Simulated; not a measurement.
# Na2MoO4 (Fd-3m): Ir_Mo, q = −1, part 2 of 2

Aim: the structure, spin and electronic states of Ir_Mo in Na2MoO4 (Fd-3m) with charge −1. The model is a cell of 56 host atoms with 1 Mo taken out and 1 Ir put in.

Plane-wave PAW DFT, PBEsol; relaxation and single points of a defect supercell at fixed charge in a uniform background.

So far: The structure; Relaxing the atoms, PBEsol.

## (2) Relaxing the atoms, PBEsol (continued)

Level of this step: plane-wave PAW DFT, PBEsol; relaxation of all atoms of a defect supercell at fixed charge in a uniform background.

The steps of the relaxation:

```tsv
step	energy less that of the first step (eV)	largest force component (eV/Å)
1	0.0000	4.4086
2	-1.3794	1.4556
3	-1.7693	1.2093
4	-1.9249	0.4038
5	-2.0079	0.4938
6	-2.0454	0.1867
7	-1.9485	0.5559
8	-2.0587	0.0528
9	-2.0595	0.0208
10	-2.0598	0.0110
```

Relaxation step 7 was tried and not accepted.

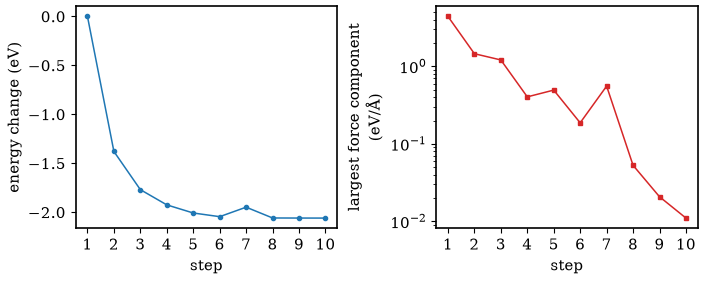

Energy and largest force along the relaxation.

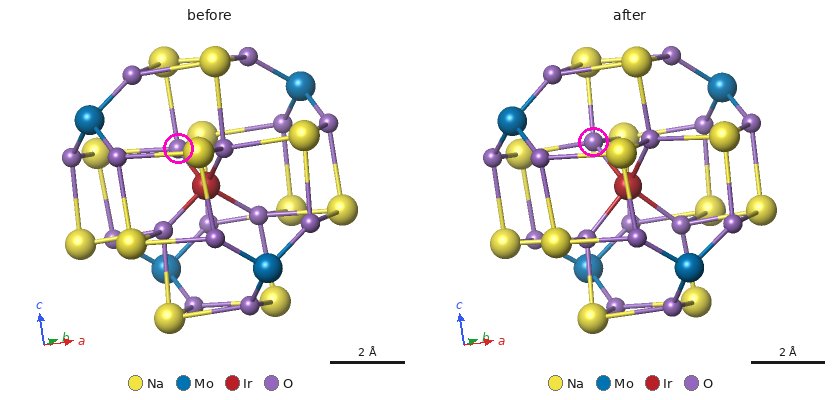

Before and after: the atoms that start within 5 Å of the centre. O30, which moves most, is ringed if it is among them.

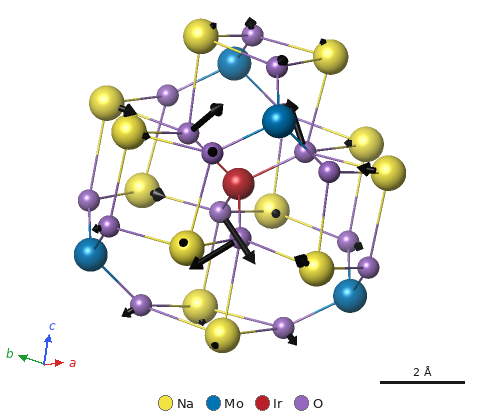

Displacements in the relaxation from the typed sites near the centre, exaggerated, the mean shift taken out; the longest in the cell stands for 0.36 Å.

The atoms that moved most (Å, from the sites as typed, ahead of the random displacement, the mean shift of all atoms taken out):

```tsv
atom	dx	dy	dz	length
O30	-0.083	-0.248	0.243	0.357
O36	0.084	-0.246	-0.244	0.357
O49	-0.085	0.244	-0.245	0.356
O39	0.083	0.240	0.242	0.351
Na13	0.027	0.130	0.011	0.133
Na3	-0.028	0.130	-0.010	0.133
Na10	0.027	-0.129	-0.010	0.132
Na8	-0.026	-0.128	0.010	0.131
```

The largest force component ends at 0.0110 eV/Å, within the tolerance of 0.02 eV/Å. The energy fell by 2.06 eV, counted from the randomly displaced start.

Neighbours of Ir20 at the end:

```tsv
atom	distance (Å)
O36	1.856
O30	1.856
O49	1.857
O39	1.857
Na13	3.636
Na3	3.637
Na8	3.641
Na10	3.641
```

## (3) Levels and charges at this geometry

Defect states can disperse in a cell of this size, so the energy is taken again at a 2×2×2 shifted mesh, on the relaxed structure. This run also reports how far each state near the gap is spread, and the spin density at the nuclei.

The sampling is now a 2×2×2 shifted mesh.

Contents of qm1_M2.point/input.yaml:

```yaml
crystal:
  checkpoint: "../qm1_M2.relax.run"
  host: checkpoint
total_charge: -1
basis:
  ecutwfc: 420
  xc_grid: 2
hamiltonian:
  xc: pbesol
kpoints:
  mp_grid: { grid: [2, 2, 2], shift: [0.5, 0.5, 0.5] }
magnetization:
  spin_polarized: true
  initial_magnetization: 2
  spin_locking: { lock_magnetization: hard }
scf:
  occupations: { method: fermi_dirac, width: 0.01 }
  max_iter: 80
output:
  forces: true
  eigenvalues: true
  charged_corrections:
    epsilon: 2.94
    static_epsilon: 6.43
    defect_position: [0.5, 0.5, 0.5]
  eigenstates: { localisation: true }
  populations: true
  efg: {}
  band_densities: [{ bands: [v1, v1] }, { bands: [c1, c1] }]
  write_density: true
  write_potential: true
  volumetric_format: npy
checkpoint:
  read: "../qm1_M2.relax.run"
  write: "../qm1_M2.point.run"
  compress: false
  write_wavefunctions: false
  write_every: 100000
```

The run is started by

```
dft run input.yaml --threads 4 --pin off --max-ram 7536MiB --backend cpu --events-out ev --progress --plain --runs-dir out
```

Numbers of over 12 decimals in the logs are rounded to 6 here.

Log:

```text
[...]
crystal.checkpoint: the structure is that of <dir>, a `relax` run, at its step 10: its result, under pbesol at a charge of -1 e; 56 atoms read, 0 with a starting moment; crystal.structure_sha256 for this input is
Mo, Ir: output.efg is read without spin–orbit coupling, which moves field gradients at and beside such atoms by some per cent and up to a factor of two; PAW files take it under magnetization.noncollinear and magnetization.spin_orbit
[...]
Crystal: 56 atoms, lattice volume = 750.032 Å³
Basis set: ecut = 420 eV, 14771 PW (Γ), exchange–correlation on 128×128×128 points (8 copies of the dense FFT grid, shifted against one another)
Bands: 283, of which v1, the nominal top of the filled ones, is band 226 counted from 1 (225 counted from 0)
Symmetry: 1 space group operations
[...]
k-points: 4 of 8 (time reversal used)
[...]
Stability of the state it starts from, as read at its close in the collinear treatment: not read negative (Ritz values of 1 − χ₀K, real part plus size of imaginary part, from 1.1 to 1.1, by its mixing steps under no symmetry); [...]
Starting moments: Σ|m| = 2 μB on 56 of 56 sites; this step starts from the density that it was given
[...]
iter 1 solved again at ethr=9.05e-8 eV; its pass at ethr=3.10e-3 eV (dr2=4.09e-4 eV) is discarded
[...]
SCF iter   6: F=-87661.520053 eV  HF=-87661.520053 eV  |F-HF|=2.12e-8  |Δ(HF+E_count)|=   2.23e-8  Δρ=1.26e-6 (↑1.13e-6 ↓1.26e-6)  dr2=4.05e-8  dr2_m=1.73e-9  M=2.000 μB ∫|m|=2.049 μB  ethr=2.21e-11  ⟨swp⟩=7.0  Hψ=10387  notcnv=0
SCF 1 converged in 6 iterations: F = -87661.520053 eV  dr2 = 4.05e-8
[...]
SCF converged after 6 iterations
[...]
Magnetization: 2.0000 μB (227.0000 up, 225.0000 down)
Absolute magnetization: 2.0506 μB (∫|ρ↑−ρ↓|, with the PAW one-centre terms)
[...]
Per-site moments (μB) at R_I (Å): [(3.9341764742521114e-5, 0.975618), (0.00123643, 0.944821), (-0.000137609, 0.973177), [... 53 left out ...]
Free energy (F): -87661.520053 eV
[...]
Internal energy: -87661.520053 eV  (E = F + TS)
E sigma→0 (E₀):  -87661.520053 eV
Fermi energy:    7.799853 (↑ 7.941756, ↓ 7.615370) eV
[...]
--- Forces (eV/Å), atoms counted from 1 ---
  atom   1  Na     0.00023183    -0.00119054     0.00057602
  atom   2  Na     0.00088083    -0.00010790     0.00034603
  atom   3  Na     0.00097100    -0.00141017    -0.00091975
  [... 1 atom left out ...]
  atom   5  Na    -0.00037708    -0.00129307    -0.00028719
  [... 2 atoms left out ...]
  atom   8  Na    -0.00076250    -0.00044412    -0.00029006
  [... 1 atom left out ...]
  atom  10  Na     0.00001245    -0.00148407     0.00003450
  [... 2 atoms left out ...]
  atom  13  Na    -0.00075525    -0.00009421    -0.00160009
  [... 6 atoms left out ...]
  atom  20  Ir     0.00343145    -0.01027293     0.00836734
  [... 9 atoms left out ...]
  atom  30  O     -0.00538115     0.00716058     0.01091811
  [... 5 atoms left out ...]
  atom  36  O      0.00374051     0.00622945    -0.00799977
  [... 2 atoms left out ...]
  atom  39  O     -0.00472922     0.00413345     0.00196963
  [... 9 atoms left out ...]
  atom  49  O      0.00295547    -0.00151718    -0.00299859
  [... 7 atoms left out ...]
  max |Σ_I F_I| component: 1.23e-4 eV/Å
--- PAW observables at the nuclei: V_zz in 10²¹ V/m², potentials from the cell's mean, atoms counted from 1 ---
  [... 4 lines on atoms farther from the defect left out ...]
  atom   3  Na V_zz =    +0.808193   η = 0.5072   by run symmetry: allowed
            electrostatic potential = -978.714807 V   contact ρ = 5876.027899 e/Å³   contact ρ_s (e/Å³): all electrons -0.010518, valence -0.010226
  [... 2 lines on atoms farther from the defect left out ...]
  atom   5  Na V_zz =    +1.148912   η = 0.6584   by run symmetry: allowed
[...]
atom   8  Na V_zz =    +0.814356   η = 0.5242   by run symmetry: allowed
[...]
atom  10  Na V_zz =    +0.815558   η = 0.5259   by run symmetry: allowed
[...]
atom  13  Na V_zz =    +0.811389   η = 0.5294   by run symmetry: allowed
[...]
atom  20  Ir V_zz =    +3.953497   η = 0.1843   by run symmetry: allowed
[...]
atom  30  O  V_zz =    +9.925656   η = 0.4120   by run symmetry: allowed
[...]
atom  36  O  V_zz =    +9.910760   η = 0.4157   by run symmetry: allowed
[...]
atom  39  O  V_zz =    +9.937140   η = 0.4153   by run symmetry: allowed
[...]
atom  49  O  V_zz =    +9.939812   η = 0.4112   by run symmetry: allowed
[...]
--- Charged-cell corrections in eV (Makov–Payne, q = -1.000 e, ε = 2.940 of the electrons, 6.430 with the ions) ---
[...]
E_corr1          = +0.764750  (monopole, q²α_M/2εL)
  F Makov-Payne    = n/a  (the rows are of the electrons' constant alone; dft place-levels tells what screens the charge)
[...]
--- Band table (eV; the first three rows and the last of 8) ---
[...]
[... further k-points left out ...]
--- Löwdin populations: 56 sites ---
  site symbol       q [e]    m [muB]
     0     Na      8.2601     0.0001
     1     Na      8.2639     0.0014
     2     Na      8.2626    -0.0010
  [... 1 atom left out ...]
     4     Na      8.2639     0.0014
  [... 2 atoms left out ...]
     7     Na      8.2625    -0.0010
  [... 1 atom left out ...]
     9     Na      8.2625    -0.0010
  [... 2 atoms left out ...]
    12     Na      8.2626    -0.0010
  [... 6 atoms left out ...]
    19     Ir     15.4675     0.9947
  [... 9 atoms left out ...]
    29      O      6.8479     0.2303
  [... 5 atoms left out ...]
    35      O      6.8479     0.2297
  [... 2 atoms left out ...]
    38      O      6.8496     0.2296
  [... 9 atoms left out ...]
    48      O      6.8490     0.2307
  [... 7 atoms left out ...]
  spilling = 0.004837 (of n_electrons = 452.000000)
--- Band densities, each state counted as filled ---
  window                                       electrons  max residual (eV)  cut levels
  bands: [v1, v1]                    1.000000 + 1.000000             1.1e-4           0
  bands: [c1, c1]                    1.000000 + 1.000000             1.2e-4           0
```

Wall time 1.9 min (4 threads of Arm Neoverse V1, shared host); peak memory 4.4 GiB; 7.6 min of CPU time.

Under PBEsol at a 2×2×2 shifted mesh the largest force component on this structure is 0.02 eV/Å.

States next to the filling edge at the first k-point, on the run's own zero (eigenstates.tsv). The participation number counts the atoms that a state is spread over, of 56; bands count from 0.

```tsv
spin	band	energy (eV)	occupation	participation	largest share on	share
down	219	4.271	1.00	13.4	O30	0.15
down	220	4.505	1.00	10.3	O36	0.16
down	221	4.876	1.00	5.1	O49	0.23
down	222	5.091	1.00	5.1	O49	0.22
down	223	5.245	1.00	4.8	O49	0.23
down	224	7.290	1.00	3.8	Ir20	0.45
down	225	7.941	0.00	4.0	Ir20	0.45
down	226	8.407	0.00	4.8	Ir20	0.42
down	227	8.585	0.00	13.6	Ir20	0.20
down	228	8.598	0.00	15.8	Mo19	0.16
down	229	8.610	0.00	12.7	Mo18	0.22
up	221	4.634	1.00	5.4	O49	0.22
up	222	4.757	1.00	5.3	O49	0.23
up	223	4.795	1.00	5.0	O30	0.24
up	224	6.953	1.00	4.0	Ir20	0.44
up	225	7.146	1.00	4.2	Ir20	0.42
up	226	7.659	1.00	3.9	Ir20	0.45
up	227	8.225	0.00	4.2	Ir20	0.43
up	228	8.594	0.00	12.8	Mo19	0.19
up	229	8.607	0.00	12.8	Mo18	0.22
up	230	8.630	0.00	15.3	Mo19	0.14
up	231	8.679	0.00	14.1	Mo21	0.19
```

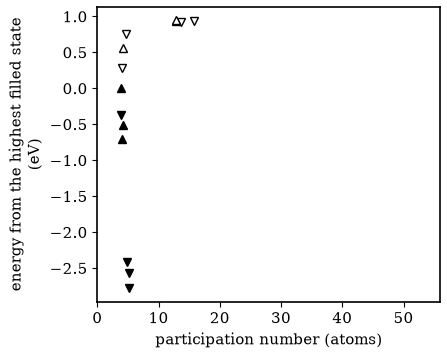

States next to the filling edge at the first k-point: energy against spread. Filled marks are occupied, open marks empty; triangles up and down are the spins.

Under PBEsol at the first k-point of a 2×2×2 shifted mesh, the highest filled state is spin up, spread over 4 of 56 atoms, and the lowest empty one, 0.28 eV above it, is spin down, spread over 4 of 56 atoms.

Löwdin populations of the atoms near the centre, and their excess over far atoms of the same element, which can also hold differences between inequivalent host sites (the log counts sites from 0):

```tsv
atom	distance from the centre (Å)	electrons	excess
Ir20	0.01	15.468	-
O30	1.85	6.848	0.143
O49	1.85	6.849	0.144
O39	1.86	6.850	0.145
O36	1.86	6.848	0.143
Na13	3.63	8.263	0.002
Na3	3.64	8.263	0.002
Na10	3.64	8.263	0.002
```

The largest moments in the atoms' spheres: Ir20 0.66, O49 0.17, O30 0.17, O36 0.17, O39 0.17, Na7 0.00 μB.

Isotropic hyperfine couplings from the contact spin densities (Fermi contact term with core polarisation, no dipolar part), the largest:

```tsv
atom	isotope	distance from the centre (Å)	contact spin density (e/Å³)	A (MHz)
Ir20	193Ir	0.01	-6.41	-41.4
Na7	23Na	3.79	0.138	12.1
Na9	23Na	3.79	0.138	12.1
Na4	23Na	3.79	0.137	12.0
Na14	23Na	3.78	0.137	12.0
O39	17O	1.86	0.173	-7.8
O49	17O	1.85	0.173	-7.8
O30	17O	1.85	0.171	-7.7
O36	17O	1.86	0.171	-7.7
Na5	23Na	3.72	0.0429	3.8
```

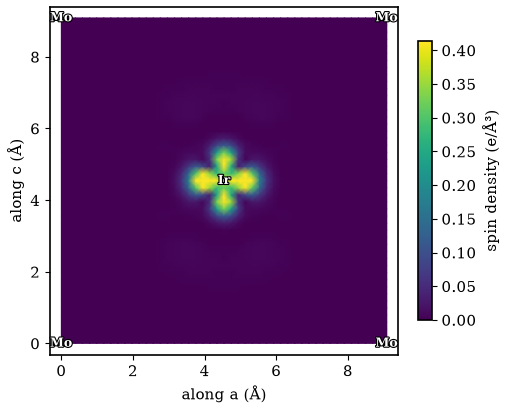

Spin density in the ac plane at fractional y = 0.500, through the centre, with atoms of Mo and Ir within 0.45 Å of it.

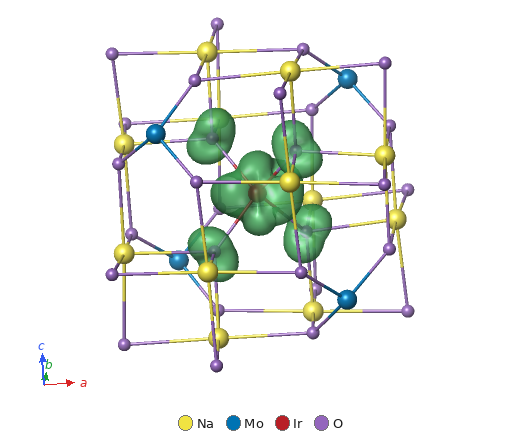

Surface of spin density = 0.063 e/Å³, which holds about 70 % of the integral of its size. Atoms within 5.5 Å of the centre are drawn.

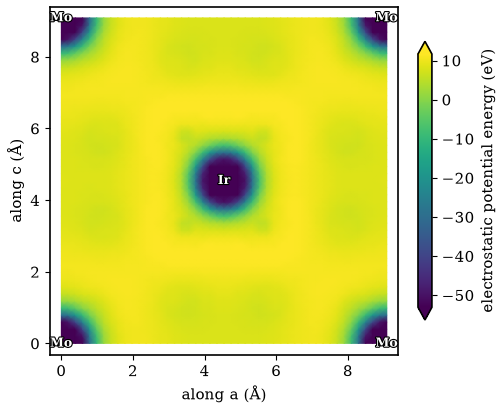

Electrostatic potential energy in the ac plane at fractional y = 0.500, through the centre, with atoms of Mo and Ir within 0.45 Å of it. With pseudopotentials it is smooth inside the atoms' cores, unlike the true potential.

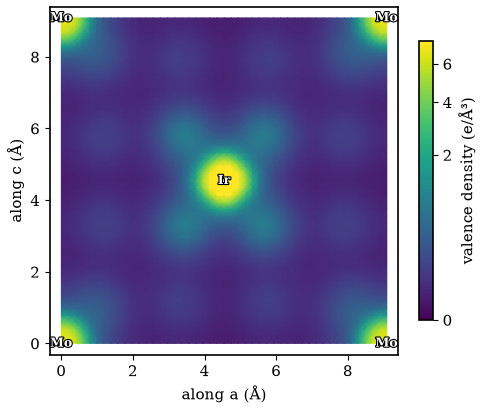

Valence density in the ac plane at fractional y = 0.500, through the centre, with atoms of Mo and Ir within 0.45 Å of it. It is the smooth field of the valence electrons, not physical close to the nuclei. The colour scale is stretched toward low values.

From the caveats of place-levels on the PBEsol run of this state at a 2×2×2 shifted mesh, each cut to its opening words:

- charge −1 (2 μB): its alignment with the host at atomic sites is doubtful: the mean over the far sites moves by -0.0885 eV from their farther parts to their nearer, more than [...]
- charge −1 (2 μB): its displacements don't fall off away from the defect: farther atoms stand 0.036 Å off the host's places

## (4) Outcome

- charge: −1
- total moment: 2.00 μB, locked in the input
- energy over the lowest state of this charge, uncorrected: 0.32 eV
- energy gained in the first finished relaxation of this state as set up: 2.06 eV, from the randomly displaced start
- largest displacement from the ideal sites: 0.36 Å
- neighbours of Ir20: O 1.86, O 1.86, O 1.86, O 1.86, Na 3.64, Na 3.64, Na 3.64, Na 3.64 Å
- correction by place-levels, image charge and alignment (PBEsol): 0.30 eV
- move of Ir20 off its site: 0.00 Å
- highest filled state at the first k-point: spin up, spread over 4 of 56 atoms
- lowest empty state at the first k-point: 0.28 eV above it, spin down, spread over 4 of 56 atoms
- largest moment in an atom's sphere: 0.66 μB on Ir20
- largest contact hyperfine coupling: -41 MHz (193Ir, Ir20)

**Reading.** At charge −1 the cell relaxes by 2.06 eV from its start (a figure that depends in part on that start) in its first finished relaxation; after the last one (PBEsol) atoms stand up to 0.36 Å from the ideal sites; at the first k-point the highest filled state is spread over 4 of 56 atoms and the lowest empty one lies 0.28 eV above it. place-levels (PBEsol) holds charge −1 at 0 μB (lowest) and 2 μB (0.33 eV over the lowest), and puts (0/−1) at 3.40 eV and (−1/−2) at 4.54 eV (with band filling) above the valence top, with a gap of 4.45 eV. Another run of this charge, with another spin or start, lies 0.32 eV lower under PBEsol at a 2×2×2 shifted mesh, so this is not the ground state. The energy fell by 2.060 eV from the randomly displaced start; against the sites as typed, O30 ends farthest off, by 0.36 Å, once the mean shift is taken out. What this leaves open: PBEsol makes the gap too small and tends to spread out bound carriers; spin–orbit coupling, which can matter with heavy atoms, is left out.

[Logs are printed without paths, hosts, clocks, repeated set-up lines and the standing remarks that a program may print on its own settings, such as how far it seeks lower states.]

[Hosts, paths, dates, database ids (printed as entryN), source tags and the programs' standing remarks are cut or masked in the printed files.]

[A defect's name tells the site on which it was built; relaxed atoms can leave that site.]

[For some hosts the program warned that the k-mesh of the response run may be too coarse for force constants and the static dielectric constant; such warnings are not shown here.]
